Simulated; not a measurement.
# C2H7AlSn: a few dozen steps of dynamics

Aim: follow C2H7AlSn for 20 steps with a Langevin thermostat (300 K) and see how far bonds stretch and how energy moves between motion and potential.

Method: revPBE/def2-SVP with D3(BJ) with three-body dispersion; program: unnamed code, Gaussian basis.

## (1) Structure used throughout

An earlier PBE0-D4 in a triple-zeta def2 set relaxation fixed the geometry. Sn takes the def2 core potential; no spin-orbit term is included.

SMILES `[CH3][Al]1[CH2][SnH2]1`, 11 atoms, charge 0, spin multiplicity 1.

Atoms are counted from 1 here; the program's logs count them from 0.

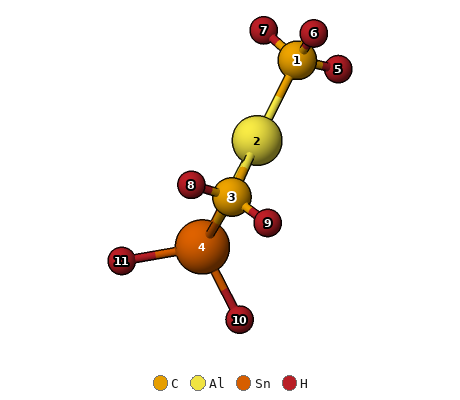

The geometry (carbon amber, aluminium yellow, tin orange, hydrogen red); atoms are numbered from 1 in the order of the file.

## (2) The run

in.yaml

```yaml
crystal:
  periodic: [false, false, false]
  atoms:
    - {symbol: C, position_ang: [-1.684594, 1.730487, -0.119258]}
    - {symbol: Al, position_ang: [-0.334441, 0.334868, -0.034983]}
    - {symbol: C, position_ang: [0.622559, -0.924529, 1.054495]}
    - {symbol: Sn, position_ang: [1.458957, -1.174812, -1.040595]}
    - {symbol: H, position_ang: [-1.248874, 2.660030, -0.497655]}
    - {symbol: H, position_ang: [-2.127970, 1.927363, 0.859873]}
    - {symbol: H, position_ang: [-2.482940, 1.446965, -0.811673]}
    - {symbol: H, position_ang: [0.123193, -1.821016, 1.428100]}
    - {symbol: H, position_ang: [1.355056, -0.583690, 1.789101]}
    - {symbol: H, position_ang: [3.142197, -0.862907, -1.042321]}
    - {symbol: H, position_ang: [1.242357, -2.789759, -1.564582]}
basis:
  gaussian: {orbitals: def2-SVP}
hamiltonian: {xc: {name: revPBE}, dispersion: d3bjatm}
md: {timestep: 1 fs, n_steps: 20, ensemble: nvt_langevin, temperature: 300, initial_velocities: maxwell_boltzmann, friction: 0.01, seed: 543}
```

Launch:

```bash
$ dft run in.yaml --threads 4 --pin off --events-out ev --progress --plain --max-ram 10444MiB
```

The log of the run:

```text
Functional definition: revPBE
  name "revPBE"
  cite "Zhang & Yang, Phys. Rev. Lett. 80, 890 (1998) doi:10.1103/PhysRevLett.80.890"
  cite "Perdew, Burke & Ernzerhof, Phys. Rev. Lett. 77, 3865 (1996) doi:10.1103/PhysRevLett.77.3865"
  parameter kappa = 1.245
  parameter beta = 0.06672455060314922
  exchange = pbe_x(kappa = kappa, mu = beta*pi^2/3)
  correlation = pbe_c(beta = beta)
1206 factors; their error is unknown
mean field evaluation 1: about -14592.6852 eV, gradient 8.2e1 eV
mean field evaluation 2: about -14532.8922 eV, gradient 1.3e2 eV
mean field evaluation 4: about -14608.7649 eV, gradient 2.2e1 eV
mean field evaluation 8: about -14610.5418 eV, gradient 8.9e-2 eV
mean field evaluation 16: about -14610.5036 eV, gradient 1.2e-4 eV
mean field -14610.50364858 eV, -536.9261057302 hartree, gradient 3.1e-5 eV, S^2 0.000000; 0 other end points of the search recorded, 0 dependent functions left out
the calculation of the forces begins
reference -14610.50370823 eV, -536.9261079223 hartree; 27, 27 occupied and 80, 80 virtual orbitals, 1206 factors
md step     0: t =     0.00 fs  T =   272.7 K  F+E_penalty+E_count = -14611.00319146 eV  E_kin = 0.387780 eV  (28 SCF iters)
these checks for a lower state are left out or cut short: starts, cluster_reference, orbital_swaps, neighbouring_geometries, increment
1206 factors; their error is unknown
mean field -14610.48389417 eV, -536.9253797690 hartree, gradient 1.7e-5 eV, S^2 0.000000; 0 other end points of the search recorded, 0 dependent functions left out
the calculation of the forces begins
reference -14610.48395371 eV, -536.9253819570 hartree; 27, 27 occupied and 80, 80 virtual orbitals, 1206 factors
md step     1: t =     1.00 fs  T =   245.3 K  F+E_penalty+E_count = -14610.98369934 eV  E_kin = 0.348732 eV  (29 SCF iters, 3 dispersion substeps)
these checks for a lower state are left out or cut short: starts, cluster_reference, orbital_swaps, neighbouring_geometries, increment
1206 factors; their error is unknown
mean field evaluation 32: about -14610.4423 eV, gradient 1.8e-5 eV
mean field -14610.44227491 eV, -536.9238502896 hartree, gradient 1.8e-5 eV, S^2 0.000000; 0 other end points of the search recorded, 0 dependent functions left out
the calculation of the forces begins
reference -14610.44233426 eV, -536.9238524705 hartree; 27, 27 occupied and 80, 80 virtual orbitals, 1206 factors
md step     2: t =     2.00 fs  T =   206.8 K  F+E_penalty+E_count = -14610.94195510 eV  E_kin = 0.294080 eV  (30 SCF iters, 3 dispersion substeps)
these checks for a lower state are left out or cut short: starts, cluster_reference, orbital_swaps, neighbouring_geometries, increment
1206 factors; their error is unknown
mean field -14610.41440066 eV, -536.9228259295 hartree, gradient 1.9e-5 eV, S^2 0.000000; 0 other end points of the search recorded, 0 dependent functions left out
the calculation of the forces begins
reference -14610.41445980 eV, -536.9228281032 hartree; 27, 27 occupied and 80, 80 virtual orbitals, 1206 factors
md step     3: t =     3.00 fs  T =   188.9 K  F+E_penalty+E_count = -14610.91371157 eV  E_kin = 0.268585 eV  (30 SCF iters, 3 dispersion substeps)
these checks for a lower state are left out or cut short: starts, cluster_reference, orbital_swaps, neighbouring_geometries, increment
1206 factors; their error is unknown
mean field -14610.40967394 eV, -536.9226522258 hartree, gradient 1.9e-5 eV, S^2 0.000000; 0 other end points of the search recorded, 0 dependent functions left out
the calculation of the forces begins
reference -14610.40973293 eV, -536.9226543938 hartree; 27, 27 occupied and 80, 80 virtual orbitals, 1206 factors
md step     4: t =     4.00 fs  T =   192.8 K  F+E_penalty+E_count = -14610.90841251 eV  E_kin = 0.274073 eV  (29 SCF iters, 3 dispersion substeps)
these checks for a lower state are left out or cut short: starts, cluster_reference, orbital_swaps, neighbouring_geometries, increment
1206 factors; their error is unknown
mean field -14610.42054698 eV, -536.9230518027 hartree, gradient 1.9e-5 eV, S^2 0.000000; 0 other end points of the search recorded, 0 dependent functions left out
the calculation of the forces begins
reference -14610.42060587 eV, -536.9230539671 hartree; 27, 27 occupied and 80, 80 virtual orbitals, 1206 factors
md step     5: t =     5.00 fs  T =   198.6 K  F+E_penalty+E_count = -14610.91869294 eV  E_kin = 0.282379 eV  (29 SCF iters, 3 dispersion substeps)
these checks for a lower state are left out or cut short: starts, cluster_reference, orbital_swaps, neighbouring_geometries, increment
1206 factors; their error is unknown
mean field -14610.43228947 eV, -536.9234833315 hartree, gradient 1.9e-5 eV, S^2 0.000000; 0 other end points of the search recorded, 0 dependent functions left out
the calculation of the forces begins
reference -14610.43234830 eV, -536.9234854932 hartree; 27, 27 occupied and 80, 80 virtual orbitals, 1206 factors
md step     6: t =     6.00 fs  T =   199.8 K  F+E_penalty+E_count = -14610.92987616 eV  E_kin = 0.284133 eV  (29 SCF iters, 3 dispersion substeps)
these checks for a lower state are left out or cut short: starts, cluster_reference, orbital_swaps, neighbouring_geometries, increment
1206 factors; their error is unknown
mean field evaluation 64: about -14610.4221 eV, gradient 3.8e-5 eV
mean field -14610.42212310 eV, -536.9231097242 hartree, gradient 1.8e-5 eV, S^2 0.000000; 0 other end points of the search recorded, 0 dependent functions left out
the calculation of the forces begins
reference -14610.42218184 eV, -536.9231118826 hartree; 27, 27 occupied and 80, 80 virtual orbitals, 1206 factors
md step     7: t =     7.00 fs  T =   178.4 K  F+E_penalty+E_count = -14610.91923116 eV  E_kin = 0.253654 eV  (29 SCF iters, 3 dispersion substeps)
these checks for a lower state are left out or cut short: starts, cluster_reference, orbital_swaps, neighbouring_geometries, increment
1206 factors; their error is unknown
mean field -14610.39279538 eV, -536.9220319504 hartree, gradient 1.8e-5 eV, S^2 0.000000; 0 other end points of the search recorded, 0 dependent functions left out
the calculation of the forces begins
reference -14610.39285403 eV, -536.9220341056 hartree; 27, 27 occupied and 80, 80 virtual orbitals, 1206 factors
md step     8: t =     8.00 fs  T =   169.4 K  F+E_penalty+E_count = -14610.88953736 eV  E_kin = 0.240847 eV  (29 SCF iters, 3 dispersion substeps)
these checks for a lower state are left out or cut short: starts, cluster_reference, orbital_swaps, neighbouring_geometries, increment
1206 factors; their error is unknown
mean field -14610.37444170 eV, -536.9213574649 hartree, gradient 1.7e-5 eV, S^2 0.000000; 0 other end points of the search recorded, 0 dependent functions left out
the calculation of the forces begins
reference -14610.37450027 eV, -536.9213596175 hartree; 27, 27 occupied and 80, 80 virtual orbitals, 1206 factors
md step     9: t =     9.00 fs  T =   163.7 K  F+E_penalty+E_count = -14610.87091932 eV  E_kin = 0.232803 eV  (31 SCF iters, 3 dispersion substeps)
these checks for a lower state are left out or cut short: starts, cluster_reference, orbital_swaps, neighbouring_geometries, increment
1206 factors; their error is unknown
mean field -14610.38701464 eV, -536.9218195121 hartree, gradient 1.6e-5 eV, S^2 0.000000; 0 other end points of the search recorded, 0 dependent functions left out
the calculation of the forces begins
reference -14610.38707316 eV, -536.9218216624 hartree; 27, 27 occupied and 80, 80 virtual orbitals, 1206 factors
md step    10: t =    10.00 fs  T =   182.9 K  F+E_penalty+E_count = -14610.88331908 eV  E_kin = 0.260009 eV  (30 SCF iters, 3 dispersion substeps)
these checks for a lower state are left out or cut short: starts, cluster_reference, orbital_swaps, neighbouring_geometries, increment
1206 factors; their error is unknown
mean field -14610.39726178 eV, -536.9221960873 hartree, gradient 1.6e-5 eV, S^2 0.000000; 0 other end points of the search recorded, 0 dependent functions left out
the calculation of the forces begins
reference -14610.39732024 eV, -536.9221982357 hartree; 27, 27 occupied and 80, 80 virtual orbitals, 1206 factors
md step    11: t =    11.00 fs  T =   187.1 K  F+E_penalty+E_count = -14610.89332796 eV  E_kin = 0.265985 eV  (29 SCF iters, 3 dispersion substeps)
these checks for a lower state are left out or cut short: starts, cluster_reference, orbital_swaps, neighbouring_geometries, increment
1206 factors; their error is unknown
mean field evaluation 96: about -14610.4138 eV, gradient 1.4e0 eV
mean field -14610.38232494 eV, -536.9216471687 hartree, gradient 1.6e-5 eV, S^2 0.000000; 0 other end points of the search recorded, 0 dependent functions left out
the calculation of the forces begins
reference -14610.38238336 eV, -536.9216493155 hartree; 27, 27 occupied and 80, 80 virtual orbitals, 1206 factors
md step    12: t =    12.00 fs  T =   169.5 K  F+E_penalty+E_count = -14610.87802860 eV  E_kin = 0.240947 eV  (29 SCF iters, 3 dispersion substeps)
these checks for a lower state are left out or cut short: starts, cluster_reference, orbital_swaps, neighbouring_geometries, increment
1206 factors; their error is unknown
mean field -14610.37280131 eV, -536.9212971817 hartree, gradient 1.7e-5 eV, S^2 0.000000; 0 other end points of the search recorded, 0 dependent functions left out
the calculation of the forces begins
reference -14610.37285971 eV, -536.9212993279 hartree; 27, 27 occupied and 80, 80 virtual orbitals, 1206 factors
md step    13: t =    13.00 fs  T =   156.6 K  F+E_penalty+E_count = -14610.86812093 eV  E_kin = 0.222704 eV  (30 SCF iters, 3 dispersion substeps)
these checks for a lower state are left out or cut short: starts, cluster_reference, orbital_swaps, neighbouring_geometries, increment
1206 factors; their error is unknown
mean field -14610.39319842 eV, -536.9220467616 hartree, gradient 1.7e-5 eV, S^2 0.000000; 0 other end points of the search recorded, 0 dependent functions left out
the calculation of the forces begins
reference -14610.39325683 eV, -536.9220489082 hartree; 27, 27 occupied and 80, 80 virtual orbitals, 1206 factors
md step    14: t =    14.00 fs  T =   179.7 K  F+E_penalty+E_count = -14610.88817445 eV  E_kin = 0.255498 eV  (30 SCF iters, 3 dispersion substeps)
these checks for a lower state are left out or cut short: starts, cluster_reference, orbital_swaps, neighbouring_geometries, increment
1206 factors; their error is unknown
mean field -14610.41022230 eV, -536.9226723779 hartree, gradient 1.7e-5 eV, S^2 0.000000; 0 other end points of the search recorded, 0 dependent functions left out
the calculation of the forces begins
reference -14610.41028075 eV, -536.9226745258 hartree; 27, 27 occupied and 80, 80 virtual orbitals, 1206 factors
md step    15: t =    15.00 fs  T =   196.6 K  F+E_penalty+E_count = -14610.90492833 eV  E_kin = 0.279586 eV  (30 SCF iters, 3 dispersion substeps)
these checks for a lower state are left out or cut short: starts, cluster_reference, orbital_swaps, neighbouring_geometries, increment
1206 factors; their error is unknown
mean field evaluation 128: about -14610.3984 eV, gradient 5.6e-4 eV
mean field -14610.39838833 eV, -536.9222374874 hartree, gradient 1.7e-5 eV, S^2 0.000000; 0 other end points of the search recorded, 0 dependent functions left out
the calculation of the forces begins
reference -14610.39844679 eV, -536.9222396357 hartree; 27, 27 occupied and 80, 80 virtual orbitals, 1206 factors
md step    16: t =    16.00 fs  T =   184.4 K  F+E_penalty+E_count = -14610.89298672 eV  E_kin = 0.262133 eV  (29 SCF iters, 3 dispersion substeps)
these checks for a lower state are left out or cut short: starts, cluster_reference, orbital_swaps, neighbouring_geometries, increment
1206 factors; their error is unknown
mean field -14610.37219200 eV, -536.9212747899 hartree, gradient 1.7e-5 eV, S^2 0.000000; 0 other end points of the search recorded, 0 dependent functions left out
the calculation of the forces begins
reference -14610.37225044 eV, -536.9212769378 hartree; 27, 27 occupied and 80, 80 virtual orbitals, 1206 factors
md step    17: t =    17.00 fs  T =   164.1 K  F+E_penalty+E_count = -14610.86687163 eV  E_kin = 0.233271 eV  (29 SCF iters, 3 dispersion substeps)
these checks for a lower state are left out or cut short: starts, cluster_reference, orbital_swaps, neighbouring_geometries, increment
1206 factors; their error is unknown
mean field -14610.34711942 eV, -536.9203533896 hartree, gradient 1.7e-5 eV, S^2 0.000000; 0 other end points of the search recorded, 0 dependent functions left out
the calculation of the forces begins
reference -14610.34717783 eV, -536.9203555363 hartree; 27, 27 occupied and 80, 80 virtual orbitals, 1206 factors
md step    18: t =    18.00 fs  T =   148.4 K  F+E_penalty+E_count = -14610.84208865 eV  E_kin = 0.211051 eV  (29 SCF iters, 3 dispersion substeps)
these checks for a lower state are left out or cut short: starts, cluster_reference, orbital_swaps, neighbouring_geometries, increment
1206 factors; their error is unknown
mean field -14610.33903687 eV, -536.9200563616 hartree, gradient 1.6e-5 eV, S^2 0.000000; 0 other end points of the search recorded, 0 dependent functions left out
the calculation of the forces begins
reference -14610.33909525 eV, -536.9200585068 hartree; 27, 27 occupied and 80, 80 virtual orbitals, 1206 factors
1206 factors; their error is unknown
mean field evaluation 160: about -14610.3747 eV, gradient 7.2e-1 eV
mean field -14610.33903687 eV, -536.9200563616 hartree, gradient 1.6e-5 eV, S^2 0.000000; 1 other end points of the search recorded, 0 dependent functions left out
the calculation of the forces begins
reference -14610.33909525 eV, -536.9200585068 hartree; 27, 27 occupied and 80, 80 virtual orbitals, 1206 factors
md step    19: t =    19.00 fs  T =   142.4 K  F+E_penalty+E_count = -14610.83429566 eV  E_kin = 0.202514 eV  (29 SCF iters, 3 dispersion substeps)
these checks for a lower state are left out or cut short: starts, cluster_reference, orbital_swaps, neighbouring_geometries, increment
1206 factors; their error is unknown
mean field -14610.36630067 eV, -536.9210582876 hartree, gradient 1.6e-5 eV, S^2 0.000000; 0 other end points of the search recorded, 0 dependent functions left out
the calculation of the forces begins
reference -14610.36635903 eV, -536.9210604324 hartree; 27, 27 occupied and 80, 80 virtual orbitals, 1206 factors
1206 factors; their error is unknown
mean field evaluation 192: about -14610.3663 eV, gradient 3.4e-2 eV
mean field -14610.36630067 eV, -536.9210582876 hartree, gradient 1.6e-5 eV, S^2 0.000000; 1 other end points of the search recorded, 0 dependent functions left out
the calculation of the forces begins
reference -14610.36635903 eV, -536.9210604324 hartree; 27, 27 occupied and 80, 80 virtual orbitals, 1206 factors
md step    20: t =    20.00 fs  T =   165.9 K  F+E_penalty+E_count = -14610.86156948 eV  E_kin = 0.235953 eV  (29 SCF iters, 3 dispersion substeps)
Total energy: -14610.86162785 eV, -536.9392612257 hartree
Atom 0 at    -1.647621     1.792526    -0.245884 Å, force     1.301677     0.622169     1.315520 eV/Å
Atom 1 at    -0.317381     0.303458     0.049185 Å, force    -0.163167     0.310236     0.163520 eV/Å
Atom 2 at     0.698237    -1.002002     1.144647 Å, force    -1.125665     0.491563    -1.236751 eV/Å
Atom 3 at     1.456849    -1.177084    -1.056367 Å, force     0.107586    -0.038787    -0.036365 eV/Å
Atom 4 at    -1.075885     2.753746    -0.539258 Å, force    -0.803537    -1.056994     0.258455 eV/Å
Atom 5 at    -2.215657     1.955005     0.707146 Å, force     0.422113     0.227277    -0.051062 eV/Å
Atom 6 at    -2.433342     1.557389    -0.938969 Å, force    -0.582144    -0.229014    -1.257484 eV/Å
Atom 7 at     0.112041    -1.872881     1.467802 Å, force    -0.056636    -0.304153     0.329527 eV/Å
Atom 8 at     1.456718    -0.679342     1.843823 Å, force     0.596105     0.120836     0.673202 eV/Å
Atom 9 at     3.131918    -0.937430    -0.800961 Å, force     0.396152     0.155081    -0.095130 eV/Å
Atom 10 at     1.345815    -2.808036    -1.583596 Å, force    -0.092483    -0.298214    -0.063434 eV/Å
Dipole moment:    -0.437960     0.353092     0.126376 e Å
```

Wall time 12 s (4 threads of Intel Xeon 6975P-C, shared host).

## (3) The trajectory

Step by step, with energies from the first frame:

| time (fs) | T (K) | potential (meV) | C1–H7 (Å) |
| --- | --- | --- | --- |
| 0.0 | 273 | 0.0 | 1.094 |
| 1.0 | 245 | 19.5 | 1.126 |
| 2.0 | 207 | 61.2 | 1.155 |
| 3.0 | 189 | 89.5 | 1.172 |
| 4.0 | 193 | 94.8 | 1.173 |
| 5.0 | 199 | 84.5 | 1.156 |
| 6.0 | 200 | 73.3 | 1.126 |
| 7.0 | 178 | 84.0 | 1.094 |
| 8.0 | 169 | 113.7 | 1.067 |
| 9.0 | 164 | 132.3 | 1.055 |
| 10.0 | 183 | 119.9 | 1.062 |
| 11.0 | 187 | 109.9 | 1.089 |
| 12.0 | 169 | 125.2 | 1.119 |
| 13.0 | 157 | 135.1 | 1.143 |
| 14.0 | 180 | 115.0 | 1.157 |
| 15.0 | 197 | 98.3 | 1.157 |
| 16.0 | 184 | 110.2 | 1.144 |
| 17.0 | 164 | 136.3 | 1.120 |
| 18.0 | 148 | 161.1 | 1.095 |
| 19.0 | 142 | 168.9 | 1.078 |
| 20.0 | 166 | 141.6 | 1.074 |

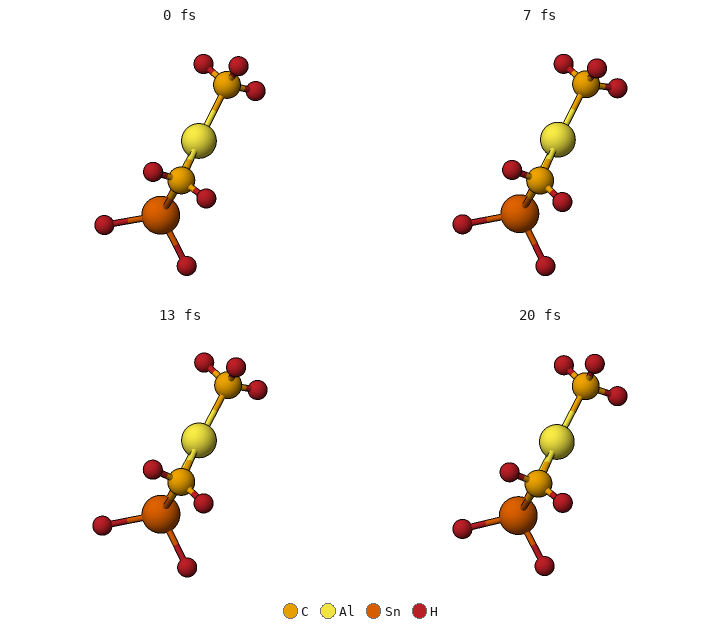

Four frames; sticks are those of the first frame.

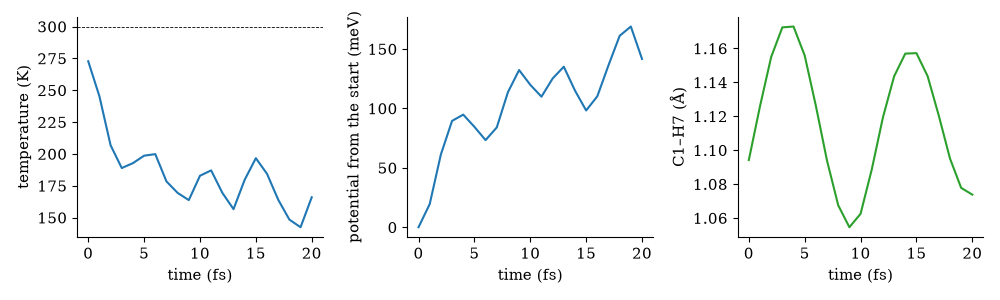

Temperature (the set value dashed), potential energy and the bond that swings most.

Positions (Å) and forces (eV/Å) at 20.0 fs:

```xyz
11

C    -1.648    1.793   -0.246    1.302    0.622    1.316
Al   -0.317    0.303    0.049   -0.163    0.310    0.164
C     0.698   -1.002    1.145   -1.126    0.492   -1.237
Sn    1.457   -1.177   -1.056    0.108   -0.039   -0.036
H    -1.076    2.754   -0.539   -0.804   -1.057    0.258
H    -2.216    1.955    0.707    0.422    0.227   -0.051
H    -2.433    1.557   -0.939   -0.582   -0.229   -1.257
H     0.112   -1.873    1.468   -0.057   -0.304    0.330
H     1.457   -0.679    1.844    0.596    0.121    0.673
H     3.132   -0.937   -0.801    0.396    0.155   -0.095
H     1.346   -2.808   -1.584   -0.092   -0.298   -0.063
```

## (4) Summary of results

```
                         quantity                          value
                           length             20 steps of 1.0 fs
temperature, first and last frame                     273, 166 K
         temperature, second half  mean 171 K, from 142 to 197 K
           swing of the potential                        169 meV
                   range of C1–H7               1.055 to 1.173 Å
```

**Reading.** From 273 K at the start the temperature swings between 142 and 273 K: with 11 atoms it has no steady value yet; starting near a minimum, about half of the kinetic energy flows into the potential. C1–H7 swings most, by 0.12 Å; no bond breaks. A run of 20 fs gives no averages.
